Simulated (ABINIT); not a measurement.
# G0W0 calculation, with input and output: PtS₂ (part 1 of 4)

The run: G0W0 calculation of PtS₂ (P-3m1, 3 atoms in the cell). Method and program: Kohn-Sham DFT of a periodic cell, PBE, PseudoDojo NC SR PBE v0.4.1 standard, G0W0, no spin polarisation (ABINIT 10.8.3).

The structure derives from an entry of the Crystallography Open Database.

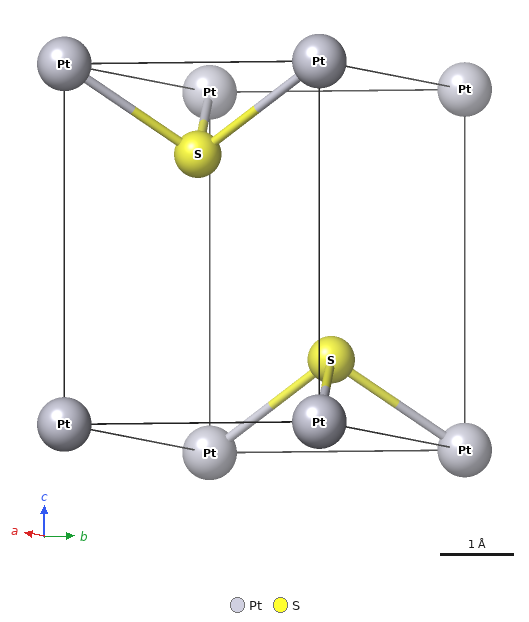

The structure (ball-and-stick view of the cell of the calculation, seen at an oblique angle). An atom can appear more than once, as a periodic image. Near neighbours in the periodic cell (some may lie outside the picture): Pt has 6 S at 2.34 Å; S has 3 Pt at 2.34 Å.

Input file
```
# Datasets
ndtset 4

# Pseudopotentials
pp_dirpath "./"
pseudos "Pt.upf, S.upf"

# Structure
acell 3*1.0 Angstrom
rprim
     3.5432000000     0.0000000000     0.0000000000
    -1.7716000000     3.0685012107     0.0000000000
     0.0000000000     0.0000000000     5.0388000000
ntypat 2
znucl 78 16
natom 3
typat 1 2 2
xred
            0.0            0.0            0.0
            2/3            1/3   0.7730000000
            1/3            2/3   0.2270000000

# Plane-wave basis
ecut 35.0

# k points
kptopt 1
ngkpt 5 5 3
nshiftk 1
shiftk 0.0 0.0 0.0
istwfk *1

# Exchange and correlation
ixc 11

# Bands and occupations
occopt 1

# SCF cycle
nstep 80
diemac 6.0

# Output
iomode 3
prteig 0
prtebands 0

# Dataset 1: ground state
nband1 15
tolvrs1 1.0e-12
prtden1 1
prtwf1 0

# Dataset 2: empty bands at fixed density
iscf2 -2
getden2 1
nband2 216
nbdbuf2 18
tolwfr2 1.0e-12
nstep2 120
prtden2 0

# Dataset 3: screening
optdriver3 3
getwfk3 2
nband3 198
ecuteps3 9.4
ecutwfn3 21.0
inclvkb3 2
ppmodel3 4
nfreqim3 0

# Dataset 4: self-energy
optdriver4 4
getwfk4 2
nband4 198
ecuteps4 9.4
ecutsigx4 35.0
ecutwfn4 35.0
symsigma4 1
getscr4 3
getden4 1
ppmodel4 4
gw_qprange4 2
```

Machine: 4 threads of Intel Xeon (Granite Rapids), 128 GiB of memory available, shared host.

Command:
```bash
mpirun --bind-to none -np 4 abinit run.abi > log 2>&1
```

Output
```
.Version 10.8.3 of ABINIT
 DATASET    1 : space group P-3 m 1 (#164); Bravais hP (primitive hexag.)
================================================================================
 Values of the parameters that define the memory need for DATASET  1.
     intxc =       0    ionmov =       0      iscf =       7    lmnmax =       8
     lnmax =       8     mgfft =      54  mpssoang =       4    mqgrid =    3001
     natom =       3  nloc_mem =       1    nspden =       1   nspinor =       1
    nsppol =       1      nsym =      12    n1xccc =    2501    ntypat =       2
    occopt =       1   xclevel =       2
       mpw =        3671          nfft =       69984          nkpt =          12
================================================================================
================================================================================

 DATASET    2 : space group P-3 m 1 (#164); Bravais hP (primitive hexag.)
================================================================================
 Values of the parameters that define the memory need for DATASET  2.
     intxc =       0    ionmov =       0      iscf =      -2    lmnmax =       8
     lnmax =       8     mgfft =      54  mpssoang =       4    mqgrid =    3001
     natom =       3  nloc_mem =       1    nspden =       1   nspinor =       1
    nsppol =       1      nsym =      12    n1xccc =    2501    ntypat =       2
    occopt =       1   xclevel =       2
       mpw =        3671          nfft =       69984          nkpt =          12
================================================================================
================================================================================

 DATASET    3 : space group P-3 m 1 (#164); Bravais hP (primitive hexag.)
================================================================================
 Values of the parameters that define the memory need for DATASET  3.
     intxc =       0    ionmov =       0      iscf =       7    lmnmax =       8
     lnmax =       8     mgfft =      40  mpssoang =       4    mqgrid =    3001
     natom =       3  nloc_mem =       1    nspden =       1   nspinor =       1
    nsppol =       1      nsym =      12    n1xccc =    2501    ntypat =       2
    occopt =       1   xclevel =       2
       mpw =        1708          nfft =       36000          nkpt =          12
================================================================================
================================================================================

 DATASET    4 : space group P-3 m 1 (#164); Bravais hP (primitive hexag.)
================================================================================
 Values of the parameters that define the memory need for DATASET  4.
     intxc =       0    ionmov =       0      iscf =       7    lmnmax =       8
     lnmax =       8     mgfft =      54  mpssoang =       4    mqgrid =    3001
     natom =       3  nloc_mem =       1    nspden =       1   nspinor =       1
    nsppol =       1      nsym =      12    n1xccc =    2501    ntypat =       2
    occopt =       1   xclevel =       2
       mpw =        3671          nfft =       69984          nkpt =          12
================================================================================
================================================================================

--------------------------------------------------------------------------------
------------- Echo of variables that govern the present computation ------------
--------------------------------------------------------------------------------
 -outvars: echo values of preprocessed input variables --------
            acell      1.8897261259E+00  1.8897261259E+00  1.8897261259E+00 Bohr
              amu      1.95080000E+02  3.20660000E+01
           diemac      6.00000000E+00
             ecut1     3.50000000E+01 Hartree
             ecut2     3.50000000E+01 Hartree
             ecut3     2.10000000E+01 Hartree
             ecut4     3.50000000E+01 Hartree
          ecuteps1     0.00000000E+00 Hartree
          ecuteps2     0.00000000E+00 Hartree
          ecuteps3     9.40000000E+00 Hartree
          ecuteps4     9.40000000E+00 Hartree
         ecutsigx1     0.00000000E+00 Hartree
         ecutsigx2     0.00000000E+00 Hartree
         ecutsigx3     0.00000000E+00 Hartree
         ecutsigx4     3.50000000E+01 Hartree
          ecutwfn1     0.00000000E+00 Hartree
          ecutwfn2     0.00000000E+00 Hartree
          ecutwfn3     2.10000000E+01 Hartree
          ecutwfn4     3.50000000E+01 Hartree
           getden1          0
           getden2          1
           getden3          0
           getden4          1
           getscr1          0
           getscr2          0
           getscr3          0
           getscr4          3
           getwfk1          0
           getwfk2          0
           getwfk3          2
           getwfk4          2
       gw_qprange1          0
       gw_qprange2          0
       gw_qprange3          0
       gw_qprange4          2
             iscf1          7
             iscf2         -2
             iscf3          7
             iscf4          7
              ixc          11
           jdtset        1    2    3    4
         kptrlatt        5    0    0      0    5    0      0    0    3
          kptrlen      2.85658560E+01
            natom           3
            nband1         15
            nband2        216
            nband3        198
            nband4        198
           nbdbuf1          0
           nbdbuf2         18
           nbdbuf3          0
           nbdbuf4          0
           ndtset           4
          nfreqim1         -1
          nfreqim2         -1
          nfreqim3          0
          nfreqim4         -1
            ngfft1         36      36      54
            ngfft2         36      36      54
            ngfft3         30      30      40
            ngfft4         36      36      54
             nkpt          12
           npweps1          0
           npweps2          0
           npweps3        493
           npweps4        493
          npwsigx1          0
          npwsigx2          0
          npwsigx3          0
          npwsigx4       3631
            nstep1         80
            nstep2        120
            nstep3         80
            nstep4         80
             nsym          12
           ntypat           2
        optdriver1          0
        optdriver2          0
        optdriver3          3
        optdriver4          4
          ppmodel1          1
          ppmodel2          1
          ppmodel3          4
          ppmodel4          4
           prtden1          1
           prtden2          0
           prtden3          1
           prtden4          1
        prtebands           0
           prteig           0
            prtwf1          0
            prtwf2          1
            prtwf3          1
            prtwf4          1
            rprim      3.5432000000E+00  0.0000000000E+00  0.0000000000E+00
                      -1.7716000000E+00  3.0685012107E+00  0.0000000000E+00
                       0.0000000000E+00  0.0000000000E+00  5.0388000000E+00
          spgroup         164
           tolvrs1     1.00000000E-12
           tolvrs2     0.00000000E+00
           tolvrs3     0.00000000E+00
           tolvrs4     0.00000000E+00
           tolwfr1     0.00000000E+00
           tolwfr2     1.00000000E-12
           tolwfr3     0.00000000E+00
           tolwfr4     0.00000000E+00
            typat      1  2  2
           xangst      0.0000000000E+00  0.0000000000E+00  0.0000000000E+00
                       1.7716000000E+00  1.0228337369E+00  3.8949924000E+00
                      -3.0056425965E-16  2.0456674738E+00  1.1438076000E+00
            xcart      0.0000000000E+00  0.0000000000E+00  0.0000000000E+00
                       3.3478388047E+00  1.9328756351E+00  7.3604688985E+00
                      -5.6798413397E-16  3.8657512702E+00  2.1614831047E+00
             xred      0.0000000000E+00  0.0000000000E+00  0.0000000000E+00
                       6.6666666667E-01  3.3333333333E-01  7.7300000000E-01
                       3.3333333333E-01  6.6666666667E-01  2.2700000000E-01
            znucl       78.00000   16.00000

================================================================================

 chkinp: Checking input parameters for consistency, jdtset=   1.

 chkinp: Checking input parameters for consistency, jdtset=   2.

 chkinp: Checking input parameters for consistency, jdtset=   3.

 chkinp: Checking input parameters for consistency, jdtset=   4.

================================================================================
== DATASET  1 ==================================================================

--- !DatasetInfo
iteration_state: {dtset: 1, }
dimensions: {natom: 3, nkpt: 12, mband: 15, nsppol: 1, nspinor: 1, nspden: 1, mpw: 3671, }
cutoff_energies: {ecut:  35.0, pawecutdg:  -1.0, }
electrons: {nelect:   3.00000000E+01, charge:   0.00000000E+00, occopt:   1.00000000E+00, tsmear:   1.00000000E-02, }
meta: {optdriver: 0, ionmov: 0, optcell: 0, iscf: 7, paral_kgb: 0, }
...

 Exchange-correlation functional for the present dataset will be:
  GGA: Perdew-Burke-Ernzerhof functional - ixc=11
  J.P.Perdew, K.Burke, M.Ernzerhof, PRL 77, 3865 (1996)

 Real(R)+Recip(G) space primitive vectors, cartesian coordinates (Bohr,Bohr^-1):
 R(1)=  6.6956776  0.0000000  0.0000000  G(1)=  0.1493501  0.0862273  0.0000000
 R(2)= -3.3478388  5.7986269  0.0000000  G(2)=  0.0000000  0.1724546  0.0000000
 R(3)=  0.0000000  0.0000000  9.5219520  G(3)=  0.0000000  0.0000000  0.1050205
 Unit cell volume ucvol=  3.6969680E+02 bohr^3
 Angles (23,13,12)=  9.00000000E+01  9.00000000E+01  1.20000000E+02 degrees

 getcut: wavevector=  0.0000  0.0000  0.0000  ngfft=  36  36  54
         ecut(hartree)=     35.000   => boxcut(ratio)=   2.01887

--- Pseudopotential description ------------------------------------------------
- pspini: atom type   1  psp file is ./Pt.upf
  78.00000  18.00000  171031                  znucl, zion, pspdat
12 -101130 3 -1 1374                          pspcod,pspxc,lmax,lloc,mmax
     nproj     2     2     2     2

- pspini: atom type   2  psp file is ./S.upf
  16.00000   6.00000  171031                  znucl, zion, pspdat
12 -101130 2 -1 1146                          pspcod,pspxc,lmax,lloc,mmax
     nproj     2     2     2     0

   1.33729513E+03                                ecore*ucvol(ha*bohr**3)
--------------------------------------------------------------------------------

================================================================================

--- !BeginCycle
iteration_state: {dtset: 1, }
solver: {iscf: 7, nstep: 80, nline: 4, wfoptalg: 0, }
tolerances: {tolvrs: 1.00E-12, }
...

     iter   Etot(hartree)      deltaE(h)  residm     vres2
 ETOT  1  -151.80804843225    -1.518E+02 1.269E-01 3.037E+03
 ETOT  2  -151.10375756106     7.043E-01 1.841E-02 1.029E+04
 ETOT  3  -152.56112414638    -1.457E+00 1.467E-02 6.950E+02
 ETOT  4  -152.67875374669    -1.176E-01 5.350E-03 1.305E+02
 ETOT  5  -152.68410490644    -5.351E-03 7.021E-04 9.381E+01
 ETOT  6  -152.69827319485    -1.417E-02 5.434E-04 4.233E-01
 ETOT  7  -152.69845769450    -1.845E-04 5.318E-05 1.133E-02
 ETOT  8  -152.69847800725    -2.031E-05 3.226E-05 3.132E-02
 ETOT  9  -152.69848555648    -7.549E-06 3.216E-06 7.956E-03
 ETOT 10  -152.69848720725    -1.651E-06 2.262E-06 3.350E-03
 ETOT 11  -152.69848792539    -7.181E-07 2.203E-07 3.083E-06
 ETOT 12  -152.69848799688    -7.149E-08 1.643E-07 1.200E-06
 ETOT 13  -152.69848801482    -1.794E-08 1.541E-08 2.127E-06
 ETOT 14  -152.69848801978    -4.965E-09 1.187E-08 1.124E-08
 ETOT 15  -152.69848802104    -1.260E-09 1.120E-09 8.618E-09
 ETOT 16  -152.69848802138    -3.353E-10 8.712E-10 1.229E-09
 ETOT 17  -152.69848802147    -9.135E-11 8.194E-11 2.877E-10
 ETOT 18  -152.69848802149    -2.399E-11 6.429E-11 9.054E-12
 ETOT 19  -152.69848802150    -7.958E-12 6.024E-12 5.527E-11
 ETOT 20  -152.69848802150     1.023E-12 4.756E-12 2.782E-12
 ETOT 21  -152.69848802150    -7.105E-13 4.445E-13 4.445E-12
 ETOT 22  -152.69848802150    -4.036E-12 3.524E-13 1.006E-12
 ETOT 23  -152.69848802150     8.242E-13 3.288E-14 6.821E-13

 At SCF step   23       vres2   =  6.82E-13 < tolvrs=  1.00E-12 =>converged.

 Cartesian components of stress tensor (hartree/bohr^3)
  sigma(1 1)= -3.79876730E-04  sigma(3 2)=  0.00000000E+00
  sigma(2 2)= -3.79876730E-04  sigma(3 1)=  0.00000000E+00
  sigma(3 3)= -3.08723201E-04  sigma(2 1)=  0.00000000E+00

--- !ResultsGS
iteration_state: {dtset: 1, }
comment   : Summary of ground state results
lattice_vectors:
- [  6.6956776,   0.0000000,   0.0000000, ]
- [ -3.3478388,   5.7986269,   0.0000000, ]
- [  0.0000000,   0.0000000,   9.5219520, ]
lattice_lengths: [   6.69568,    6.69568,    9.52195, ]
lattice_angles: [ 90.000,  90.000, 120.000, ] # degrees, (23, 13, 12)
lattice_volume:   3.6969680E+02
convergence: {deltae:  8.242E-13, res2:  6.821E-13, residm:  3.288E-14, diffor: null, }
etotal    :  -1.52698488E+02
entropy   :   0.00000000E+00
fermie    :   2.80195612E-01
cartesian_stress_tensor: # hartree/bohr^3
- [ -3.79876730E-04,   0.00000000E+00,   0.00000000E+00, ]
- [  0.00000000E+00,  -3.79876730E-04,   0.00000000E+00, ]
- [  0.00000000E+00,   0.00000000E+00,  -3.08723201E-04, ]
pressure_GPa:   1.0479E+01
xred      :
- [  0.0000E+00,   0.0000E+00,   0.0000E+00, Pt]
- [  6.6667E-01,   3.3333E-01,   7.7300E-01,  S]
- [  3.3333E-01,   6.6667E-01,   2.2700E-01,  S]
cartesian_forces: # hartree/bohr
- [ -0.00000000E+00,   6.19145479E-29,  -0.00000000E+00, ]
- [ -1.60858714E-28,   1.54786370E-28,  -2.45946341E-02, ]
- [  1.60858714E-28,  -2.16700918E-28,   2.45946341E-02, ]
force_length_stats: {min:   6.19145479E-29, max:   2.45946341E-02, mean:   1.63964227E-02, }
...

 Integrated electronic density in atomic spheres:
 ------------------------------------------------
 Atom  Sphere_radius  Integrated_density
    1        2.00000         14.49111891
    2        2.00000          3.92364903
    3        2.00000          3.92364903
================================================================================

 ----iterations are completed or convergence reached----

 Mean square residual over all n,k,spin=   18.285E-17; max=  32.878E-15
 reduced coordinates (array xred) for    3 atoms
       0.000000000000      0.000000000000      0.000000000000
       0.666666666667      0.333333333333      0.773000000000
       0.333333333333      0.666666666667      0.227000000000
 rms dE/dt=  1.1040E-01; max dE/dt=  2.3419E-01; dE/dt below (all hartree)
    1       0.000000000000      0.000000000000      0.000000000000
    2       0.000000000000     -0.000000000000      0.234188925292
    3      -0.000000000000      0.000000000000     -0.234188925292

 cartesian coordinates (angstrom) at end:
    1      0.00000000000000     0.00000000000000     0.00000000000000
    2      1.77160000000000     1.02283373690000     3.89499240000000
    3     -0.00000000000000     2.04566747380000     1.14380760000000

 cartesian forces (hartree/bohr) at end:
    1     -0.00000000000000     0.00000000000000    -0.00000000000000
    2     -0.00000000000000     0.00000000000000    -0.02459463408481
    3      0.00000000000000    -0.00000000000000     0.02459463408481
 frms,max,avg= 1.1594022E-02 2.4594634E-02   0.000E+00  0.000E+00  0.000E+00 h/b
```
